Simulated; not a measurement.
**C₃H₉Ga: molecular dynamics**

System: C₃H₉Ga, SMILES C[CH](C)[GaH2].
Method: RKS revPBE-d3bjatm/6-31G*.

The geometry comes from this level: PBE0-D4/def2-TZVP.

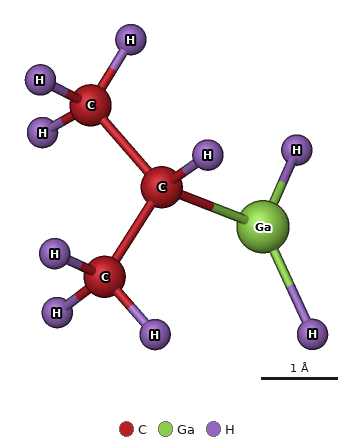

**Figure 1.** The input geometry (ball-and-stick view, seen at a tilt). Sticks mark near contacts. Bond lengths as drawn: C–C 1.52 Å, C–Ga 1.99 Å, C–H 1.09 to 1.10 Å and Ga–H 1.58 Å.

## Input file
```yaml
crystal:
  periodic: [false, false, false]
  atoms:
    - {symbol: C, position_ang: [-0.427677, 0.258802, -1.384328]}
    - {symbol: C, position_ang: [0.352400, 0.152693, -0.078401]}
    - {symbol: C, position_ang: [-0.237819, 1.045947, 1.007437]}
    - {symbol: Ga, position_ang: [0.603786, -1.724499, 0.519933]}
    - {symbol: H, position_ang: [-1.464131, -0.071100, -1.260144]}
    - {symbol: H, position_ang: [-0.465349, 1.295375, -1.740129]}
    - {symbol: H, position_ang: [0.012375, -0.348470, -2.179177]}
    - {symbol: H, position_ang: [1.381818, 0.492753, -0.271931]}
    - {symbol: H, position_ang: [-0.272900, 2.092954, 0.683323]}
    - {symbol: H, position_ang: [0.338907, 1.005413, 1.934782]}
    - {symbol: H, position_ang: [-1.264843, 0.755538, 1.251172]}
    - {symbol: H, position_ang: [0.613618, -2.902782, -0.528288]}
    - {symbol: H, position_ang: [0.829805, -2.052634, 2.045741]}
basis:
  gaussian: {orbitals: "6-31G*"}
hamiltonian: {xc: {name: revPBE}, dispersion: d3bjatm}
md: {timestep: 1 fs, n_steps: 20, ensemble: nvt_nose_hoover, temperature: 700, initial_velocities: maxwell_boltzmann, seed: 58}
```

Machine: 4 threads of Arm Neoverse N1, 15 GiB of memory available, shared host.

Run as:
```bash
dft run in.yaml --threads 4 --pin off --events-out ev --progress --plain --max-ram 10444MiB
```

## Log
```
Functional definition: revPBE
  name "revPBE"
  cite "Zhang & Yang, Phys. Rev. Lett. 80, 890 (1998) doi:10.1103/PhysRevLett.80.890"
  cite "Perdew, Burke & Ernzerhof, Phys. Rev. Lett. 77, 3865 (1996) doi:10.1103/PhysRevLett.77.3865"
  parameter kappa = 1.245
  parameter beta = 0.06672455060314922
  exchange = pbe_x(kappa = kappa, mu = beta*pi^2/3)
  correlation = pbe_c(beta = beta)
1297 factors; their error is unknown
mean field evaluation 1: about -55612.3013 eV, gradient 6.8e1 eV
mean field evaluation 2: about -55540.8314 eV, gradient 1.5e2 eV
mean field evaluation 4: about -55622.7957 eV, gradient 9.9e0 eV
mean field evaluation 8: about -55623.0190 eV, gradient 3.5e-1 eV
mean field evaluation 16: about -55622.9555 eV, gradient 2.0e-4 eV
mean field -55622.95550824 eV, -2044.1059123344 hartree, gradient 3.3e-5 eV, S^2 0.000000; 0 other end points of the search recorded, 0 dependent functions left out
the calculation of the forces begins
reference -55622.95556526 eV, -2044.1059144298 hartree; 29, 29 occupied and 69, 69 virtual orbitals, 1297 factors
md step     0: t =     0.00 fs  T =   700.0 K  F+E_penalty+E_count = -55623.57756181 eV  E_kin = 0.995302 eV  conserved = -55622.58225982 eV  (28 SCF iters)
these checks for a lower state are left out or cut short: starts, cluster_reference, orbital_swaps, neighbouring_geometries, increment
1297 factors; their error is unknown
mean field -55622.91452667 eV, -2044.1044062895 hartree, gradient 7.6e-6 eV, S^2 0.000000; 0 other end points of the search recorded, 0 dependent functions left out
[... from here on the field's lines of each further geometry are left out, up to the last ...]
md step     1: t =     1.00 fs  T =   670.8 K  F+E_penalty+E_count = -55623.53408480 eV  E_kin = 0.953727 eV  conserved = -55622.58035901 eV  (31 SCF iters, 3 dispersion substeps)
md step     2: t =     2.00 fs  T =   584.9 K  F+E_penalty+E_count = -55623.40757133 eV  E_kin = 0.831713 eV  conserved = -55622.57586955 eV  (30 SCF iters, 3 dispersion substeps)
md step     3: t =     3.00 fs  T =   486.4 K  F+E_penalty+E_count = -55623.26459412 eV  E_kin = 0.691526 eV  conserved = -55622.57311202 eV  (29 SCF iters, 3 dispersion substeps)
md step     4: t =     4.00 fs  T =   406.0 K  F+E_penalty+E_count = -55623.14956560 eV  E_kin = 0.577327 eV  conserved = -55622.57234836 eV  (29 SCF iters, 3 dispersion substeps)
md step     5: t =     5.00 fs  T =   354.4 K  F+E_penalty+E_count = -55623.07591770 eV  E_kin = 0.503921 eV  conserved = -55622.57220747 eV  (30 SCF iters, 3 dispersion substeps)
md step     6: t =     6.00 fs  T =   332.3 K  F+E_penalty+E_count = -55623.04465186 eV  E_kin = 0.472504 eV  conserved = -55622.57249737 eV  (30 SCF iters, 3 dispersion substeps)
md step     7: t =     7.00 fs  T =   337.0 K  F+E_penalty+E_count = -55623.05129178 eV  E_kin = 0.479211 eV  conserved = -55622.57261658 eV  (30 SCF iters, 3 dispersion substeps)
md step     8: t =     8.00 fs  T =   368.6 K  F+E_penalty+E_count = -55623.09537354 eV  E_kin = 0.524141 eV  conserved = -55622.57201587 eV  (30 SCF iters, 3 dispersion substeps)
md step     9: t =     9.00 fs  T =   430.8 K  F+E_penalty+E_count = -55623.18426673 eV  E_kin = 0.612475 eV  conserved = -55622.57291020 eV  (30 SCF iters, 3 dispersion substeps)
md step    10: t =    10.00 fs  T =   510.1 K  F+E_penalty+E_count = -55623.30100279 eV  E_kin = 0.725354 eV  conserved = -55622.57721212 eV  (29 SCF iters, 3 dispersion substeps)
md step    11: t =    11.00 fs  T =   564.8 K  F+E_penalty+E_count = -55623.38208024 eV  E_kin = 0.803074 eV  conserved = -55622.58112129 eV  (30 SCF iters, 3 dispersion substeps)
md step    12: t =    12.00 fs  T =   558.5 K  F+E_penalty+E_count = -55623.37152328 eV  E_kin = 0.794124 eV  conserved = -55622.58012169 eV  (31 SCF iters, 3 dispersion substeps)
md step    13: t =    13.00 fs  T =   500.4 K  F+E_penalty+E_count = -55623.28384813 eV  E_kin = 0.711446 eV  conserved = -55622.57573014 eV  (30 SCF iters, 3 dispersion substeps)
md step    14: t =    14.00 fs  T =   432.4 K  F+E_penalty+E_count = -55623.18362660 eV  E_kin = 0.614782 eV  conserved = -55622.57274493 eV  (30 SCF iters, 3 dispersion substeps)
md step    15: t =    15.00 fs  T =   386.3 K  F+E_penalty+E_count = -55623.11759732 eV  E_kin = 0.549335 eV  conserved = -55622.57270879 eV  (30 SCF iters, 3 dispersion substeps)
md step    16: t =    16.00 fs  T =   365.2 K  F+E_penalty+E_count = -55623.08847793 eV  E_kin = 0.519241 eV  conserved = -55622.57423310 eV  (30 SCF iters, 3 dispersion substeps)
md step    17: t =    17.00 fs  T =   353.3 K  F+E_penalty+E_count = -55623.07278209 eV  E_kin = 0.502357 eV  conserved = -55622.57599769 eV  (30 SCF iters, 3 dispersion substeps)
md step    18: t =    18.00 fs  T =   333.1 K  F+E_penalty+E_count = -55623.04374684 eV  E_kin = 0.473577 eV  conserved = -55622.57634184 eV  (29 SCF iters, 3 dispersion substeps)
md step    19: t =    19.00 fs  T =   302.2 K  F+E_penalty+E_count = -55622.99723727 eV  E_kin = 0.429736 eV  conserved = -55622.57427551 eV  (30 SCF iters, 3 dispersion substeps)
the calculation of the forces begins
reference -55622.37441063 eV, -2044.0845573913 hartree; 29, 29 occupied and 69, 69 virtual orbitals, 1297 factors
1297 factors; their error is unknown
mean field evaluation 192: about -55622.3741 eV, gradient 3.5e-1 eV
mean field -55622.37435382 eV, -2044.0845553036 hartree, gradient 3.6e-5 eV, S^2 0.000000; 1 other end points of the search recorded, 0 dependent functions left out
the calculation of the forces begins
reference -55622.37441063 eV, -2044.0845573912 hartree; 29, 29 occupied and 69, 69 virtual orbitals, 1297 factors
md step    20: t =    20.00 fs  T =   279.4 K  F+E_penalty+E_count = -55622.96252415 eV  E_kin = 0.397338 eV  conserved = -55622.57256021 eV  (29 SCF iters, 3 dispersion substeps)
```

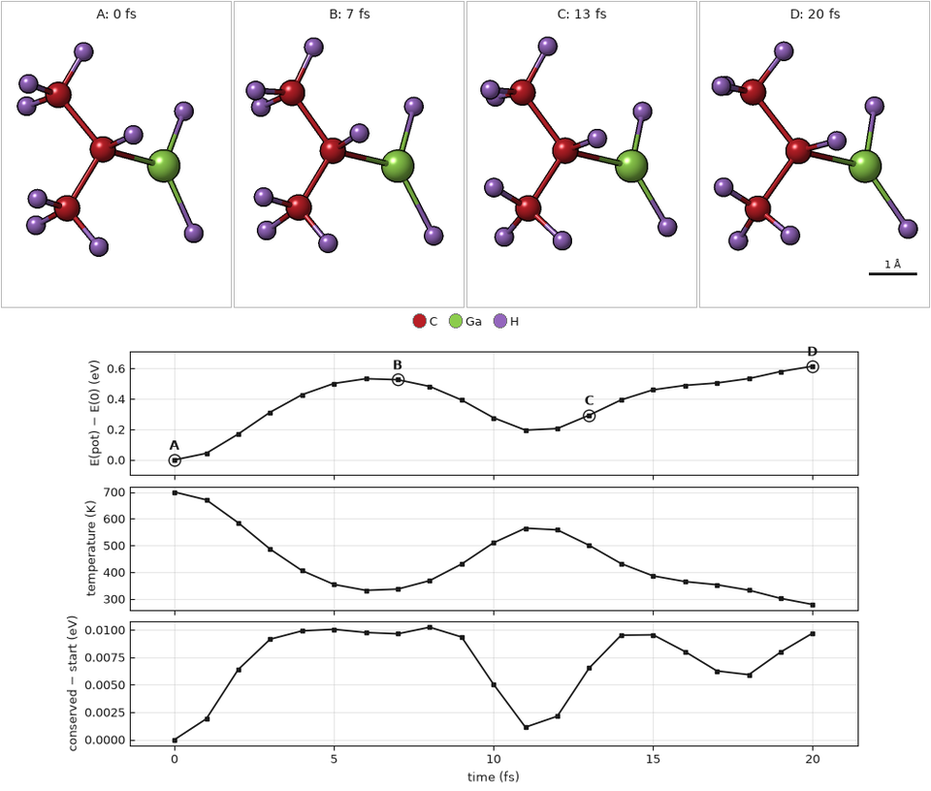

**Figure 2.** Frames of the molecular dynamics (ball-and-stick, seen at a tilt) above the curves, on which the letters mark them. The trajectory kept here has 21 frames over 20 fs. The temperature starts at 700 K, ranges from 279 to 700 K and averages 417 K over the second half. The potential energy ends 0.615 eV above its first value. The conserved quantity stays within 0.01 eV. After an unweighted best fit of the last frame on the first, the root-mean-square displacement is 0.30 Å.

```
Total energy: -55622.96258096 eV, -2044.1061722522 hartree
Atom 0 at    -0.461684     0.354285    -1.445798 Å, force     0.969222    -0.349061     0.041199 eV/Å
Atom 1 at     0.280362     0.176251    -0.046529 Å, force    -1.265022     0.133702     0.658936 eV/Å
Atom 2 at    -0.295579     1.268178     1.001271 Å, force     0.798691    -2.618203    -0.964418 eV/Å
Atom 3 at     0.627070    -1.793113     0.534631 Å, force    -0.735473     0.257819    -0.273508 eV/Å
Atom 4 at    -1.444120    -0.176963    -1.678788 Å, force     0.950069     0.501107     0.792344 eV/Å
Atom 5 at    -0.541269     1.433871    -1.700235 Å, force    -0.392657    -0.110454     0.323447 eV/Å
Atom 6 at     0.269537     0.015834    -2.184422 Å, force     0.006038    -0.484117    -0.557570 eV/Å
Atom 7 at     1.386063     0.366323    -0.118727 Å, force    -0.446158     0.498151    -0.578331 eV/Å
Atom 8 at    -0.501946     2.136791     0.417302 Å, force    -0.509301     1.140878    -0.317892 eV/Å
Atom 9 at     0.499970     1.457929     1.678323 Å, force     0.988229     0.570358     1.094725 eV/Å
Atom 10 at    -1.139710     0.919689     1.600339 Å, force    -0.481539     0.003826    -0.172203 eV/Å
Atom 11 at     0.453817    -2.876114    -0.677476 Å, force     0.161196     0.197002     0.334564 eV/Å
Atom 12 at     1.068287    -2.330810     2.008520 Å, force    -0.043297     0.258992    -0.381293 eV/Å
Dipole moment:     0.034470     0.195176    -0.016718 e Å
```

## Trajectory as extended XYZ (Å, eV, eV/Å), 8 of the 21 frames kept, from step=0 to step=20
```
13
Properties=species:S:1:pos:R:3:forces:R:3 step=0 time_fs=0.0 energy=-55623.57756 temperature=700.0
C    -0.4277    0.2588   -1.3843   -0.0512  -0.0431  -0.1161
C     0.3524    0.1527   -0.0784    0.0696  -0.1094   0.0298
C    -0.2378    1.0459    1.0074   -0.0323   0.0366   0.1257
Ga    0.6038   -1.7245    0.5199   -0.0024  -0.0455   0.0136
H    -1.4641   -0.0711   -1.2601   -0.3542  -0.1079   0.0444
H    -0.4653    1.2954   -1.7401   -0.0149   0.3630  -0.1242
H     0.0124   -0.3485   -2.1792    0.1561  -0.2103  -0.2796
H     1.3818    0.4928   -0.2719    0.3529   0.0968  -0.0597
H    -0.2729    2.0930    0.6833   -0.0140   0.3663  -0.1136
H     0.3389    1.0054    1.9348    0.2040  -0.0116   0.3239
H    -1.2648    0.7555    1.2512   -0.3513  -0.0964   0.0788
H     0.6136   -2.9028   -0.5283    0.0029  -0.1813  -0.1510
H     0.8298   -2.0526    2.0457    0.0349  -0.0570   0.2280
13
Properties=species:S:1:pos:R:3:forces:R:3 step=3 time_fs=3.0 energy=-55623.26459 temperature=486.4
C    -0.4044    0.2736   -1.3983   -0.4336   0.0099  -0.4071
C     0.3087    0.1515   -0.0652    1.5262   0.1879  -0.6493
C    -0.2322    1.0642    0.9941   -0.6435   2.0249   1.6451
Ga    0.6081   -1.7342    0.5223    0.0467  -0.8016   0.1951
H    -1.4086   -0.0569   -1.2323   -1.3462  -0.6046  -0.2238
H    -0.5415    1.3345   -1.6716    0.3844   0.1255  -0.2609
H     0.0181   -0.3151   -2.2507   -0.0094   0.3452   0.5090
H     1.3077    0.5561   -0.3161    0.5783  -0.2839   0.3530
H    -0.3549    2.1609    0.6746    0.4294  -0.9805  -0.1499
H     0.4081    1.1440    1.9454   -0.7204  -0.4459  -1.0209
H    -1.2796    0.8298    1.2849    0.2290  -0.3357   0.1918
H     0.5717   -2.9628   -0.6105    0.0512   0.5726   0.5482
H     0.8634   -2.1295    2.1193   -0.0920   0.1863  -0.7303
13
Properties=species:S:1:pos:R:3:forces:R:3 step=6 time_fs=6.0 energy=-55623.04465 temperature=332.3
C    -0.3860    0.2886   -1.4145   -3.2218   0.2064   0.4207
C     0.2759    0.1516   -0.0566    2.6254   0.5301  -0.9572
C    -0.2313    1.0957    0.9915   -1.6236   1.5991   1.2008
Ga    0.6125   -1.7449    0.5248   -0.0412  -0.8591   0.1532
H    -1.4458   -0.0856   -1.2266    0.5448   0.0558  -0.7824
H    -0.5858    1.3809   -1.6249    0.5737  -0.6155  -0.2586
H     0.0256   -0.2573   -2.2851    0.1819   0.1808   0.3737
H     1.2795    0.5948   -0.3306    0.2274  -0.6769   0.6520
H    -0.4027    2.1573    0.6509    0.4679  -0.4596  -0.4777
H     0.4249    1.2461    1.8823   -0.2207  -0.5938  -0.2678
H    -1.2772    0.8760    1.3343    0.5029  -0.4177   0.1712
H     0.5341   -2.9774   -0.6489    0.1068   0.7499   0.7319
H     0.8897   -2.1912    2.1348   -0.1236   0.3004  -0.9597
13
Properties=species:S:1:pos:R:3:forces:R:3 step=9 time_fs=9.0 energy=-55623.18427 temperature=430.8
C    -0.3892    0.3047   -1.4276   -3.2539  -0.1211   1.2026
C     0.2612    0.1553   -0.0544    2.2127   0.3692  -0.5234
C    -0.2418    1.1377    0.9968   -1.6518  -0.4321  -0.3994
Ga    0.6168   -1.7566    0.5275   -0.2754  -0.2389  -0.0805
H    -1.4489   -0.1130   -1.2836    0.7960   0.2739  -0.6979
H    -0.5836    1.3835   -1.6014    0.3371  -0.0776  -0.3824
H     0.0500   -0.1857   -2.2907    0.4869  -0.2110  -0.1566
H     1.2741    0.5789   -0.2923    0.2994  -0.5400   0.4408
H    -0.4137    2.1212    0.5857    0.0521   0.8837  -0.7234
H     0.4294    1.3014    1.8034    0.9469  -0.2028   1.1765
H    -1.2373    0.8872    1.3992   -0.0403  -0.3413   0.2304
H     0.5055   -2.9305   -0.6273    0.1228   0.4059   0.4122
H     0.9062   -2.2282    2.0719   -0.0325   0.2322  -0.4988
13
Properties=species:S:1:pos:R:3:forces:R:3 step=11 time_fs=11.0 energy=-55623.38208 temperature=564.8
C    -0.4043    0.3152   -1.4319   -1.2012  -0.5432   0.7471
C     0.2604    0.1594   -0.0552    1.3549   0.0617  -0.0452
C    -0.2553    1.1652    0.9996   -0.3402  -0.4550  -0.3613
Ga    0.6196   -1.7646    0.5293   -0.4979   0.5457  -0.2959
H    -1.4142   -0.1196   -1.3557   -0.2506  -0.0643  -0.3405
H    -0.5644    1.3776   -1.6031    0.0596   0.5959  -0.4198
H     0.0874   -0.1454   -2.2983    0.3230  -0.0918   0.1238
H     1.2841    0.5414   -0.2444    0.4521  -0.2422   0.1105
H    -0.4158    2.1298    0.5101   -0.0824   0.4609  -0.1295
H     0.4688    1.3257    1.7966    0.2918  -0.0840   0.3847
H    -1.2088    0.8780    1.4529   -0.3132  -0.1304   0.1491
H     0.4922   -2.8780   -0.5915    0.0879  -0.1173  -0.1190
H     0.9151   -2.2415    2.0036    0.1160   0.0639   0.1959
13
Properties=species:S:1:pos:R:3:forces:R:3 step=14 time_fs=14.0 energy=-55623.18363 temperature=432.4
C    -0.4318    0.3283   -1.4347    1.5913   0.0363  -0.2129
C     0.2667    0.1657   -0.0564    0.2467  -0.1416   0.5062
C    -0.2765    1.2042    1.0019    1.1763  -0.1691  -0.1056
Ga    0.6231   -1.7759    0.5317   -0.8120   1.6802  -0.5091
H    -1.3934   -0.1393   -1.4848   -1.1196  -0.3596   0.0827
H    -0.5335    1.4077   -1.6338   -0.2178   0.1202  -0.1502
H     0.1618   -0.0893   -2.2950   -0.1776   0.0947   0.6184
H     1.3290    0.4706   -0.1683    0.0885   0.0855  -0.3330
H    -0.4249    2.1635    0.3995   -0.1616  -0.6555   1.0965
H     0.5356    1.3569    1.8010   -0.9745   0.0455  -0.8494
H    -1.1851    0.8594    1.5397   -0.0009   0.3712  -0.3744
H     0.4777   -2.8151   -0.5545   -0.0036  -0.8956  -0.9589
H     0.9393   -2.2595    1.9247    0.3647  -0.2123   1.1897
13
Properties=species:S:1:pos:R:3:forces:R:3 step=17 time_fs=17.0 energy=-55623.07278 temperature=353.3
C    -0.4502    0.3411   -1.4387    0.8789   0.0833  -0.4926
C     0.2751    0.1711   -0.0541   -0.4013  -0.0524   0.7551
C    -0.2900    1.2411    1.0031    1.1458  -1.3390  -0.3998
Ga    0.6256   -1.7853    0.5334   -0.8826   1.3101  -0.4246
H    -1.4460   -0.1793   -1.6058    0.7907   0.5834   0.5834
H    -0.5209    1.4463   -1.6766   -0.3961  -0.7090   0.2486
H     0.2243   -0.0284   -2.2453   -0.2284  -0.1937   0.1521
H     1.3794    0.4063   -0.1194   -0.5731   0.2818  -0.5775
H    -0.4487    2.1522    0.3735   -0.3353  -0.1277   0.9095
H     0.5309    1.3930    1.7448   -0.3975   0.3303  -0.1919
H    -1.1635    0.8701    1.5958    0.0797   0.5015  -0.6658
H     0.4638   -2.8214   -0.5913    0.0399  -0.5982  -0.6163
H     0.9925   -2.2927    1.9375    0.2793  -0.0702   0.7199
13
Properties=species:S:1:pos:R:3:forces:R:3 step=20 time_fs=20.0 energy=-55622.96252 temperature=279.4
C    -0.4617    0.3543   -1.4458    0.9692  -0.3491   0.0412
C     0.2804    0.1763   -0.0465   -1.2650   0.1337   0.6589
C    -0.2956    1.2682    1.0013    0.7987  -2.6182  -0.9644
Ga    0.6271   -1.7931    0.5346   -0.7355   0.2578  -0.2735
H    -1.4441   -0.1770   -1.6788    0.9501   0.5011   0.7923
H    -0.5413    1.4339   -1.7002   -0.3927  -0.1105   0.3234
H     0.2695    0.0158   -2.1844    0.0060  -0.4841  -0.5576
H     1.3861    0.3663   -0.1187   -0.4462   0.4982  -0.5783
H    -0.5019    2.1368    0.4173   -0.5093   1.1409  -0.3179
H     0.5000    1.4579    1.6783    0.9882   0.5704   1.0947
H    -1.1397    0.9197    1.6003   -0.4815   0.0038  -0.1722
H     0.4538   -2.8761   -0.6775    0.1612   0.1970   0.3346
H     1.0683   -2.3308    2.0085   -0.0433   0.2590  -0.3813
```

## Summary

```csv
quantity,value
outcome,finished
mean temperature over the second half,417 K
trajectory,"20 steps, 20 fs"
ensemble,nvt_nose_hoover
temperature in the input,700 K
time step,1 fs
potential energy (last step),−55622.9626 eV
mean-field energy (last step),−55622.3744 eV
dispersion energy (last step),−0.5882 eV
SCF solution under orbital rotations (last step),stable
largest force (length of the vector) (last step),2.902 eV/Å
dipole moment (last step),0.96 D
wall time,42 s (CPU time 2.6 min)
peak memory,0.16 GiB
```

## Remarks

So short a trajectory is not equilibrated. The mean temperature stays far from the 700 K of the thermostat over the second half: the run isn't equilibrated.
